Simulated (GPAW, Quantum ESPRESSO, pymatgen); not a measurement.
# Ta: a ladder of relaxations against experiment

The experiment: a structure determination of Ta (doi:10.1016/0036-9748(77)90141-7, 1977; from the Crystallography Open Database) gives coordinates of symmetry Im-3m and, in the standard setting, a = 3.3026 Å; the temperature isn't stated. Of 1 other database entry left by a screen for date, conditions and known doubts (one for each paper, copies merged, outliers from papers on other subjects dropped), 1 agrees within 0.3 % on the edges; its volume differs by +0.3 %. The database also has entries of this formula in P-42_1m, P-4 and Fm-3m, which weren't examined. The calculations give a static lattice, without the thermal and zero-point expansion that the measured cell holds, so a cell somewhat smaller than measured can be the better one. The base settings aren't converged: a higher cutoff moves the PBE volume by +0.9 %. How near does each level of theory come, and at what cost?

Method: plane-wave DFT, scalar-relativistic, without spin-orbit coupling; levels PBE, PBEsol, LDA, rVV10, rev-vdW-DF2 and PBE-D3(BJ), program as each step says, in Quantum ESPRESSO 7.5.

### 1. The starting structure

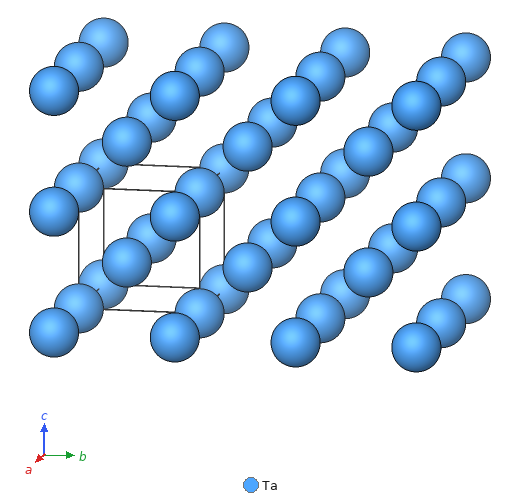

Start, viewed slightly off an axis; tantalum blue. 2×3×2 cells are drawn. This picture shows the conventional cell, with its axes. Some periodic images of atoms are drawn too.

### 2. PBE, the base run (Quantum ESPRESSO, GBRV 1.5 ultrasoft)

The work starts with PBE at the base settings of this series. The cutoff is 544 eV.

Input file pw.in:

```
&control
  calculation = 'vc-relax'
  pseudo_dir = './'
  outdir = './tmp'
  disk_io = 'none'
  tstress = .true.
  tprnfor = .true.
  forc_conv_thr = 3.89e-04
  etot_conv_thr = 1.0e-4
  nstep = 60
/
&system
  ibrav = 0
  nat = 1
  ntyp = 1
  ecutwfc = 40
  ecutrho = 240
  occupations = 'smearing'
  smearing = 'fd'
  degauss = 0.00367
/
&electrons
  conv_thr = 5.0e-09
  mixing_beta = 0.4
  electron_maxstep = 120
/
&ions
/
&cell
  press_conv_thr = 0.15
/
ATOMIC_SPECIES
  Ta 180.948 ta_pbe_v1.uspp.F.UPF
CELL_PARAMETERS angstrom
  -1.65128000 1.65128000 1.65128000
  1.65128000 -1.65128000 1.65128000
  1.65128000 1.65128000 -1.65128000
ATOMIC_POSITIONS crystal
  Ta 0.00000000 0.00000000 0.00000000
K_POINTS automatic
  14 14 14 0 0 0
```

Launch:

```
$ OMP_NUM_THREADS=1 mpirun -n 4 pw.x -nk 4 -in pw.in > pw.x.log
```

The log of the run:

```text
Program PWSCF v.7.5 starts

     This program is part of the open-source Quantum ESPRESSO suite
     for quantum simulation of materials; please cite
         "P. Giannozzi et al., J. Phys.:Condens. Matter 21 395502 (2009);
         "P. Giannozzi et al., J. Phys.:Condens. Matter 29 465901 (2017);
         "P. Giannozzi et al., J. Chem. Phys. 152 154105 (2020);
          URL
     in publications or presentations arising from this work. More details at

     Parallel version (MPI & OpenMP), running on       4 processor cores
     Number of MPI processes:                 4
     Threads/MPI process:                     1

     MPI processes distributed on     1 nodes
     118334 MiB available memory on the printing compute node when the environment starts

     Current dimensions of program PWSCF are:
     Max number of different atomic species (ntypx) = 10
     Max number of k-points (npk) =  40000
     Max angular momentum in pseudopotentials (lmaxx) =  4
     Message from routine setup:
     using ibrav=0 with symmetry is DISCOURAGED, use correct ibrav instead

     K-points division:     npool     =       4
     Subspace diagonalization in iterative solution of the eigenvalue problem:
     a serial algorithm will be used

     G-vector sticks info
     --------------------
     sticks:   dense  smooth     PW     G-vecs:    dense   smooth      PW
     Sum         531     345    139                 7707     4093    1061

     Using Slab Decomposition

     bravais-lattice index     =            0
     lattice parameter (alat)  =       5.4048  a.u.
     unit-cell volume          =     121.5399 (a.u.)^3
     number of atoms/cell      =            1
     number of atomic types    =            1
     number of electrons       =        13.00
     number of Kohn-Sham states=           11
     kinetic-energy cutoff     =      40.0000  Ry
     charge density cutoff     =     240.0000  Ry
     scf convergence threshold =      5.0E-09
     mixing beta               =       0.4000
     number of iterations used =            8  plain     mixing
     energy convergence thresh.=      1.0E-04
     force convergence thresh. =      3.9E-04
     press convergence thresh. =      1.5E-01
     Exchange-correlation= SLA  PW   PBE  PBE
                           (   1   4   3   4   0   0   0)
     nstep                     =           60

     celldm(1)=   5.404807  celldm(2)=   0.000000  celldm(3)=   0.000000
     celldm(4)=   0.000000  celldm(5)=   0.000000  celldm(6)=   0.000000

     crystal axes: (cart. coord. in units of alat)
               a(1) = (  -0.577350   0.577350   0.577350 )
               a(2) = (   0.577350  -0.577350   0.577350 )
               a(3) = (   0.577350   0.577350  -0.577350 )

     reciprocal axes: (cart. coord. in units 2 pi/alat)
               b(1) = ( -0.000000  0.866025  0.866025 )
               b(2) = (  0.866025 -0.000000  0.866025 )
               b(3) = (  0.866025  0.866025  0.000000 )

     PseudoPot. # 1 for Ta read from file:
     ./ta_pbe_v1.uspp.F.UPF
     Pseudo is Ultrasoft + core correction, Zval = 13.0
     Generated by new atomic code, or converted to UPF format
     Using radial grid of  921 points,  7 beta functions with:
                l(1) =   0
                l(2) =   0
                l(3) =   1
                l(4) =   1
                l(5) =   2
                l(6) =   2
                l(7) =   3
     Q(r) pseudized with  6 coefficients,  rinner =    1.300   1.300   1.300
                                                       1.300   1.300   1.300
                                                       1.300

     atomic species   valence    mass     pseudopotential
     Ta               13.00   180.94800     Ta( 1.00)

     48 Sym. Ops., with inversion, found

   Cartesian axes

     site n.     atom                  positions (alat units)
         1        Ta     tau(   1) = (   0.0000000   0.0000000   0.0000000  )

     number of k points=   104  Fermi-Dirac smearing, width (Ry)=  0.0037
     [... k-point list left out ...]

     Dense  grid:     7707 G-vectors     FFT dimensions: (  27,  27,  27)

     Smooth grid:     4093 G-vectors     FFT dimensions: (  24,  24,  24)

     Estimated max dynamical RAM per process >      22.91 MB

     Estimated total dynamical RAM >      85.98 MB

     Initial potential from superposition of free atoms

     starting charge      12.9989, renormalised to      13.0000

     negative rho (up, down):  9.638E-02 0.000E+00
     Starting wfcs are   13 randomized atomic wfcs

     total cpu time spent up to now is        0.6 secs

     per-process dynamical memory:    16.5 Mb

     Self-consistent Calculation

     iteration #  1     ecut=    40.00 Ry     beta= 0.40
     Davidson diagonalization with overlap
     ethr =  1.00E-02,  avg # of iterations =  2.9

     Threshold (ethr) on eigenvalues was too large:
     Diagonalizing with lowered threshold

     Davidson diagonalization with overlap
     ethr =  1.64E-04,  avg # of iterations =  2.0

     negative rho (up, down):  9.808E-02 0.000E+00

     total cpu time spent up to now is        1.0 secs

     total energy              =    -141.87944311 Ry
     estimated scf accuracy    <       0.02342169 Ry

[...]
bravais-lattice index     =            0
     lattice parameter (alat)  =       5.4048  a.u.
     unit-cell volume          =     122.1225 (a.u.)^3
     number of atoms/cell      =            1
     number of atomic types    =            1
     number of electrons       =        13.00
     number of Kohn-Sham states=           11
     kinetic-energy cutoff     =      40.0000  Ry
     charge density cutoff     =     240.0000  Ry
     scf convergence threshold =      5.0E-11
     mixing beta               =       0.4000
     number of iterations used =            8  plain     mixing
     press convergence thresh. =      1.5E-01
     Exchange-correlation= SLA  PW   PBE  PBE
                           (   1   4   3   4   0   0   0)

     celldm(1)=   5.404807  celldm(2)=   0.000000  celldm(3)=   0.000000
     celldm(4)=   0.000000  celldm(5)=   0.000000  celldm(6)=   0.000000

     crystal axes: (cart. coord. in units of alat)
               a(1) = (  -0.578271   0.578271   0.578271 )
               a(2) = (   0.578271  -0.578271   0.578271 )
               a(3) = (   0.578271   0.578271  -0.578271 )

     reciprocal axes: (cart. coord. in units 2 pi/alat)
               b(1) = (  0.000000  0.864646  0.864646 )
               b(2) = (  0.864646  0.000000  0.864646 )
               b(3) = (  0.864646  0.864646  0.000000 )

     PseudoPot. # 1 for Ta read from file:
     ./ta_pbe_v1.uspp.F.UPF
     Pseudo is Ultrasoft + core correction, Zval = 13.0
     Generated by new atomic code, or converted to UPF format
     Using radial grid of  921 points,  7 beta functions with:
                l(1) =   0
                l(2) =   0
                l(3) =   1
                l(4) =   1
                l(5) =   2
                l(6) =   2
                l(7) =   3
     Q(r) pseudized with  6 coefficients,  rinner =    1.300   1.300   1.300
                                                       1.300   1.300   1.300
                                                       1.300

     atomic species   valence    mass     pseudopotential
     Ta               13.00   180.94800     Ta( 1.00)

     48 Sym. Ops., with inversion, found

   Cartesian axes

     site n.     atom                  positions (alat units)
         1        Ta     tau(   1) = (   0.0000000   0.0000000   0.0000000  )

     number of k points=   104  Fermi-Dirac smearing, width (Ry)=  0.0037
     [... k-point list left out ...]

     Dense  grid:     7707 G-vectors     FFT dimensions: (  27,  27,  27)

     Smooth grid:     4189 G-vectors     FFT dimensions: (  24,  24,  24)

     Estimated max dynamical RAM per process >      22.98 MB

     Estimated total dynamical RAM >      86.27 MB

     Initial potential from superposition of free atoms

     starting charge      12.9989, renormalised to      13.0000

[...]
Starting wfcs are   13 randomized atomic wfcs

[...]
per-process dynamical memory:    28.4 Mb

     Self-consistent Calculation

[...]
total energy              =    -141.87997160 Ry
[...]
iteration #  5     ecut=    40.00 Ry     beta= 0.40
     Davidson diagonalization with overlap
     ethr =  2.57E-08,  avg # of iterations =  1.5

[...]
total cpu time spent up to now is        6.2 secs

     total energy              =    -141.87997162 Ry
     estimated scf accuracy    <       0.00000041 Ry

     iteration #  6     ecut=    40.00 Ry     beta= 0.40
     Davidson diagonalization with overlap
     ethr =  3.18E-09,  avg # of iterations =  2.0

[...]
total cpu time spent up to now is        6.4 secs

     total energy              =    -141.87997174 Ry
     estimated scf accuracy    <       0.00000003 Ry

     iteration #  7     ecut=    40.00 Ry     beta= 0.40
     Davidson diagonalization with overlap
     ethr =  2.65E-10,  avg # of iterations =  1.0

     negative rho (up, down):  1.012E-01 0.000E+00

     total cpu time spent up to now is        6.6 secs

     total energy              =    -141.87997173 Ry
     estimated scf accuracy    <       0.00000001 Ry

     iteration #  8     ecut=    40.00 Ry     beta= 0.40
     Davidson diagonalization with overlap
     ethr =  8.98E-11,  avg # of iterations =  1.9

     negative rho (up, down):  1.012E-01 0.000E+00

     total cpu time spent up to now is        6.8 secs

     total energy              =    -141.87997173 Ry
     estimated scf accuracy    <          9.2E-10 Ry

     iteration #  9     ecut=    40.00 Ry     beta= 0.40
     Davidson diagonalization with overlap
     ethr =  7.05E-12,  avg # of iterations =  2.0

     negative rho (up, down):  1.012E-01 0.000E+00

     total cpu time spent up to now is        7.0 secs

     End of self-consistent calculation
     [... eigenvalues left out ...]
     the Fermi energy is    18.5220 ev

!    total energy              =    -141.87997174 Ry
     estimated scf accuracy    <          3.1E-11 Ry
     smearing contrib. (-TS)   =      -0.00059306 Ry
     internal energy E=F+TS    =    -141.87937868 Ry

     The total energy is F=E-TS. E is the sum of the following terms:
     one-electron contribution =     -15.40581336 Ry
     hartree contribution      =      14.18279689 Ry
     xc contribution           =     -42.26549871 Ry
     ewald contribution        =     -98.39086350 Ry

     convergence has been achieved in   9 iterations

     negative rho (up, down):  1.012E-01 0.000E+00

     Forces acting on atoms (cartesian axes, Ry/au):

     atom    1 type  1   force =     0.00000000    0.00000000    0.00000000

     Total force =     0.000000     Total SCF correction =     0.000000

     Computing stress (Cartesian axis) and pressure

     negative rho (up, down):  1.012E-01 0.000E+00
          total   stress  (Ry/bohr**3)                   (kbar)     P=        0.12
   0.00000084   0.00000000   0.00000000            0.12        0.00        0.00
   0.00000000   0.00000084   0.00000000            0.00        0.12        0.00
   0.00000000   0.00000000   0.00000084            0.00        0.00        0.12

     Message from routine punch:
     Nothing written, as per user request (disk_io='none')

     [... timings left out ...]
=------------------------------------------------------------------------------=
   JOB DONE.
=------------------------------------------------------------------------------=
```

Elapsed: 7.8 s, on 4 MPI ranks of Arm Neoverse V2, shared host; peak memory 0.23 GiB.

The steps of the relaxation:

```csv
step,energy less that of the first step (eV),largest force (eV/Å),volume (Å³)
1,0.0000,0.0000,18.01
2,-0.0003,0.0000,18.10
3,-0.0003,0.0000,18.10
4,-0.0012,0.0000,18.10
```

```csv
"conventional cell, symmetrised",before,after,change
a (Å),3.303,3.308,+0.2 %
b (Å),3.303,3.308,+0.2 %
c (Å),3.303,3.308,+0.2 %
volume (Å³/atom),18.01,18.10,+0.5 %
```

The relaxed structure:

```
Ta
1.0
    -1.65391    1.65391    1.65391
     1.65391   -1.65391    1.65391
     1.65391    1.65391   -1.65391
Ta
1
Direct
  0.00000 0.00000 0.00000
```

Quantum ESPRESSO ends a cell relaxation with one calculation on a basis chosen anew, whose energy isn't comparable with those of the walk. The program keeps the symmetry of the start, so no distortion to lower symmetry was tested.

Conventional cell: a = 3.3078 Å (+0.16 %); volume 18.097 Å³ an atom.

PBE: volume error +0.5 %.

### 3. PBEsol

PBEsol weakens the gradient correction of PBE to suit densely packed solids, so it should fall between LDA and PBE.

pw.in, as its differences from that of step 2:

```diff
@@ -32,3 +32,3 @@
 ATOMIC_SPECIES
-  Ta 180.948 ta_pbe_v1.uspp.F.UPF
+  Ta 180.948 ta_pbesol_v1.uspp.F.UPF
 CELL_PARAMETERS angstrom
```

The log of the run:

```text
[banner, memory and clock lines left out]
Program PWSCF v.7.5 starts

          URL

     Message from routine setup:
     using ibrav=0 with symmetry is DISCOURAGED, use correct ibrav instead

     G-vector sticks info

     bravais-lattice index     =            0
     lattice parameter (alat)  =       5.4048  a.u.
     unit-cell volume          =     121.5399 (a.u.)^3
     number of atoms/cell      =            1
[...]
Computing stress (Cartesian axis) and pressure

     negative rho (up, down):  1.007E-01 0.000E+00
          total   stress  (Ry/bohr**3)                   (kbar)     P=       -1.18
[...]
0.00000000  -0.00000804   0.00000000            0.00       -1.18        0.00
   0.00000000   0.00000000  -0.00000804            0.00        0.00       -1.18

     Message from routine punch:
     Nothing written, as per user request (disk_io='none')

     [... timings left out ...]
[key lines of the parts left out:]
!    total energy              =    -141.75149061 Ry
the Fermi energy is    19.0199 ev
convergence has been achieved in   9 iterations
```

Wall time 8.6 s (4 MPI ranks); peak memory 0.23 GiB.

Conventional cell: a = 3.2725 Å (-0.91 %); volume 17.523 Å³ an atom.

PBEsol: volume error -2.7 %, against +0.5 % for PBE; the edges move by 1.07 % at most.

### 4. LDA

The local density approximation comes next; it usually gives cells that are too small.

pw.in, as its differences from that of step 3:

```diff
@@ -32,3 +32,3 @@
 ATOMIC_SPECIES
-  Ta 180.948 ta_pbesol_v1.uspp.F.UPF
+  Ta 180.948 ta_lda_v1.uspp.F.UPF
 CELL_PARAMETERS angstrom
```

The log of the run:

```text
[banner, memory and clock lines left out]
Program PWSCF v.7.5 starts

          URL

     Message from routine setup:
     using ibrav=0 with symmetry is DISCOURAGED, use correct ibrav instead

     G-vector sticks info

     bravais-lattice index     =            0
     lattice parameter (alat)  =       5.4048  a.u.
     unit-cell volume          =     121.5399 (a.u.)^3
     number of atoms/cell      =            1
[...]
Computing stress (Cartesian axis) and pressure

     negative rho (up, down):  9.954E-02 0.000E+00
          total   stress  (Ry/bohr**3)                   (kbar)     P=       -2.48
[...]
-0.00000000  -0.00001686  -0.00000000           -0.00       -2.48       -0.00
  -0.00000000  -0.00000000  -0.00001686           -0.00       -0.00       -2.48

     Message from routine punch:
     Nothing written, as per user request (disk_io='none')

     [... timings left out ...]
[key lines of the parts left out:]
!    total energy              =    -141.91950801 Ry
the Fermi energy is    19.3569 ev
convergence has been achieved in   9 iterations
```

Run time: 8.8 s. Hardware: 4 MPI ranks; peak memory 0.23 GiB; 35 s of CPU time.

Conventional cell: a = 3.2468 Å (-1.69 %); volume 17.113 Å³ an atom.

LDA: volume error -5.0 %, against +0.5 % for PBE; the edges move by 1.85 % at most.

### 5. PBE, fixed cell

Holding the measured cell shows how hard the functional pushes on it.

pw.in, as its differences from that of step 4:

```diff
@@ -1,3 +1,3 @@
 &control
-  calculation = 'vc-relax'
+  calculation = 'relax'
   pseudo_dir = './'
@@ -28,7 +28,4 @@
 /
-&cell
-  press_conv_thr = 0.15
-/
 ATOMIC_SPECIES
-  Ta 180.948 ta_lda_v1.uspp.F.UPF
+  Ta 180.948 ta_pbe_v1.uspp.F.UPF
 CELL_PARAMETERS angstrom
```

The log of the run:

```text
[banner, memory and clock lines left out]
Program PWSCF v.7.5 starts

          URL

     Message from routine setup:
     using ibrav=0 with symmetry is DISCOURAGED, use correct ibrav instead

     G-vector sticks info

     bravais-lattice index     =            0
     lattice parameter (alat)  =       5.4048  a.u.
     unit-cell volume          =     121.5399 (a.u.)^3
     number of atoms/cell      =            1
[...]
Gradient error          =      0.0E+00 Ry/Bohr

     bfgs converged in   1 scf cycles and   0 bfgs steps
     (criteria: energy <  1.0E-04 Ry, force <  3.9E-04 Ry/Bohr)

     End of BFGS Geometry Optimization

     Final energy             =    -141.8798805719 Ry
Begin final coordinates

ATOMIC_POSITIONS (crystal)
Ta               0.0000000000        0.0000000000        0.0000000000
End final coordinates

     Message from routine punch:
     Nothing written, as per user request (disk_io='none')

     [... timings left out ...]
[key lines of the parts left out:]
!    total energy              =    -141.87988057 Ry
the Fermi energy is    18.6208 ev
convergence has been achieved in   8 iterations
```

The job ended after 3 s (4 MPI ranks; peak memory 0.22 GiB).

Fixed cell: the pressure is +1.0 GPa, so this level wants a larger cell.

(Part 1 of 2 ends here.)

[Logs are printed without paths, hosts, clocks, repeated set-up lines and the standing remarks that a program may print on its own settings, such as how far it seeks lower states.]

[Hosts, paths, dates, database ids (printed as entryN), source tags and the programs' standing remarks are cut or masked in the printed files.]

[Quantum ESPRESSO's closing line is left out.]
